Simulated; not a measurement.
# TiAgSBr3: what a guessed cell relaxes into

Where does this trial cell of TiAgSBr3 go when cell and atoms are let free?

Computed with an electronic-structure code (DFT PBE+D3(BJ), scalar-relativistic, plane waves, PAW, unless a step's input says otherwise).

**1. Starting point**

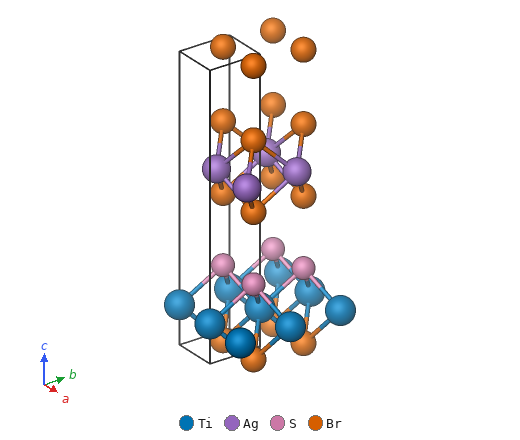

The starting structure, seen slightly off an axis (titanium blue, silver purple, sulfur pink, bromine orange). 2×2×1 cells are drawn. Atoms on the faces are drawn again on the opposite ones.

Coordinates:

```xyz
6
Lattice="3.3301 0.0000 0.0000 -1.6651 2.8840 0.0000 0.0000 0.0000 12.4336" Properties=species:S:1:pos:R:3 pbc="T T T"
Ti    0.0000    0.0000    1.6948
Ag    1.6651    0.9613    7.7626
S     0.0000    1.9227    3.1816
Br    0.0000    1.9227    0.0000
Br    0.0000    1.9227    6.2416
Br    0.0000    1.9227    9.2836
```

Recipe of the guess: two kinds of sheet stacked in turn (P3m1, No. 156). The dimensions are guesses.

**2. The guess as it stands, on a coarse mesh**

input.yaml reads:

```yaml
crystal:
  lattice:
    - [3.33013516, 0.0, 0.0]
    - [-1.66506758, 2.88398165, 0.0]
    - [0.0, 0.0, 12.43363852]
  atoms:
    - { symbol: Ti, position: [0.0, 0.0, 0.13631029], spin: 1.0 }
    - { symbol: Ag, position: [0.66666667, 0.33333333, 0.62432476] }
    - { symbol: S, position: [0.33333333, 0.66666667, 0.25588795] }
    - { symbol: Br, position: [0.33333333, 0.66666667, 0.0] }
    - { symbol: Br, position: [0.33333333, 0.66666667, 0.50199451] }
    - { symbol: Br, position: [0.33333333, 0.66666667, 0.74665501] }
basis:
  ecutwfc: 420
kpoints:
  mp_grid: { grid: [6, 6, 2] }
hamiltonian:
  xc: pbe
  dispersion: d3bj
scf:
  occupations: { method: gaussian, width: 0.1 }
  lower_state_search: "off"
output:
  forces: true
  stress: true
  eigenvalues: true
  populations: true
magnetization:
  spin_polarized: true
```

Run with:

```bash
> dft run input.yaml --threads 1 --pin off --max-ram 2560MiB --backend cpu --events-out ev --progress --plain --runs-dir out
```

Standard output (excerpt; [...] marks lines left out):

```text
Warning: RAYON_NUM_THREADS=1 ignored (pool sized by the plan → 1); use --threads N
[...]
Pseudopotentials: kind: paw
Pseudopotential: Ti, paw, valence charge 12, recommended cutoff 420 eV (normal), Ti.paw
Pseudopotential: Ag, paw, valence charge 19, recommended cutoff 420 eV (normal), Ag.paw
Pseudopotential: S, paw, valence charge 6, recommended cutoff 420 eV (normal), S.paw
Pseudopotential: Br, paw, valence charge 7, recommended cutoff 420 eV (normal), Br.paw
Functional definition: PBE
[...]
Crystal: 6 atoms, lattice volume = 119.413 Å³
Basis set: ecut = 420 eV, 2357 PW (Γ), exchange–correlation on 48×48×180 points (8 copies of the dense FFT grid, shifted against one another)
[...]
  atom   3  S      0.00000000     0.00000000    -1.04988862
  atom   4  Br     0.00000000     0.00000000    -0.43132057
  atom   5  Br     0.00000000     0.00000000    -4.39570163
  atom   6  Br    -0.00000000     0.00000000     4.10319339
[...]
--- Stress (GPa, compression-positive) ---
       18.564637       0.000000      -0.000000
       -0.000000      18.564637      -0.000000
       -0.000000      -0.000000      21.274435
  P = ⅓ Tr σ = 19.4679 GPa (194.679 kbar)
--- Band table (eV; the first three rows and the last of 28) ---
[...]
--- Löwdin populations: 6 sites ---
  site symbol       q [e]    m [muB]
     0     Ti     11.4552     0.4844
     1     Ag     18.3271    -0.1280
     2      S      6.2509    -0.0168
     3     Br      7.0599    -0.0123
     4     Br      7.2106    -0.2310
     5     Br      7.2809    -0.2085
  spilling = 0.007164 (of n_electrons = 58.000000)
```

It took 46 s on 1 thread of Intel Xeon at 2.50GHz (Skylake/Cascade Lake), shared host; peak memory 0.45 GiB.

Per atom:

| atom | moment in the atom's sphere (μB) | Löwdin electrons |
| --- | --- | --- |
| Ti1 | 0.32 | 11.45 |
| Ag2 | -0.15 | 18.33 |
| S3 | -0.01 | 6.25 |
| Br4 | 0.00 | 7.06 |
| Br5 | -0.16 | 7.21 |
| Br6 | -0.15 | 7.28 |

The Löwdin counts miss 0.42 of the 58 electrons, which the atomic orbitals do not span, so they are no charges.

Read-out: pressure 19.5 GPa, largest force 4.40 eV/Å, gap on this mesh none (metal). A guess like this is first relaxed loosely on the coarse mesh.

(Continued in part 2 of 3.)
